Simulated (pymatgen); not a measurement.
# LiNiPO₄: X-ray and neutron lines compared

LiNiPO₄ (space group Pnma, No. 62), with a = 10.032 Å, b = 5.854 Å and c = 4.677 Å. The two patterns below are simulations from the same structure, for Cu Kα₁ radiation (1.5406 Å) and neutrons of 1.622 Å (without magnetic scattering). The axis d doesn’t depend on the wavelength, so lines of the same planes stand at the same place.

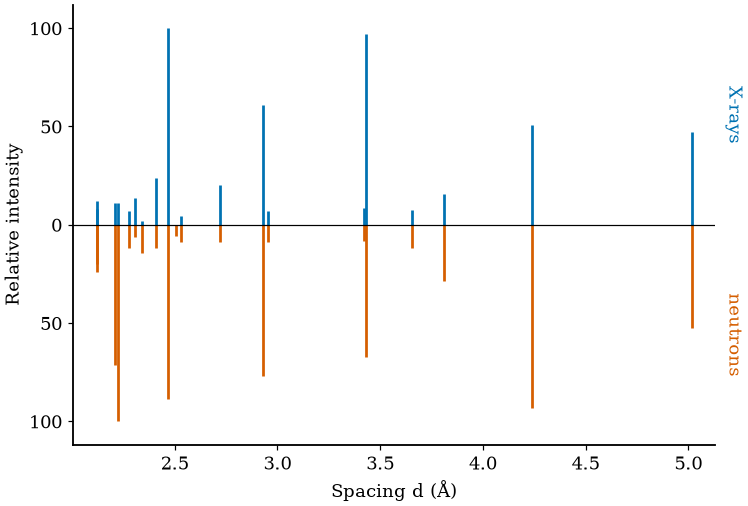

In the range that both cover, (311) (d = 2.467 Å) is the strongest line with X-rays and (221) (d = 2.224 Å) with neutrons. (221) goes from 11 % with X-rays to 100 % with neutrons. (111) goes from 97 % with X-rays to 67 % with neutrons. X-rays scatter from electrons, so Ni with 28 of them outweighs Li with 3, and the atoms' scattering falls off towards small d. Neutrons scatter from nuclei, without such a fall-off, and with scattering lengths that have nothing to do with the number of electrons: 10.3 fm for Ni, 5.1 fm for P, 5.8 fm for O and −1.9 fm for Li. The negative sign of Li means a phase opposite to that of the other nuclei. The X-ray pattern was computed with B factors of 1.1 to 1.9 Å², the neutron pattern with B factors of 0.9 to 1.5 Å². Both patterns are scaled to their strongest line in the range shown; lines under about 2 % are missing.

Wall times of the underlying runs (pymatgen, LiNiPO4), all on 1 thread of Intel Xeon 6975P-C (Granite Rapids), shared host:

| run | wall time |
| --- | --- |
| X-ray powder pattern | 2.3 s |
| neutron powder pattern | 2.1 s |
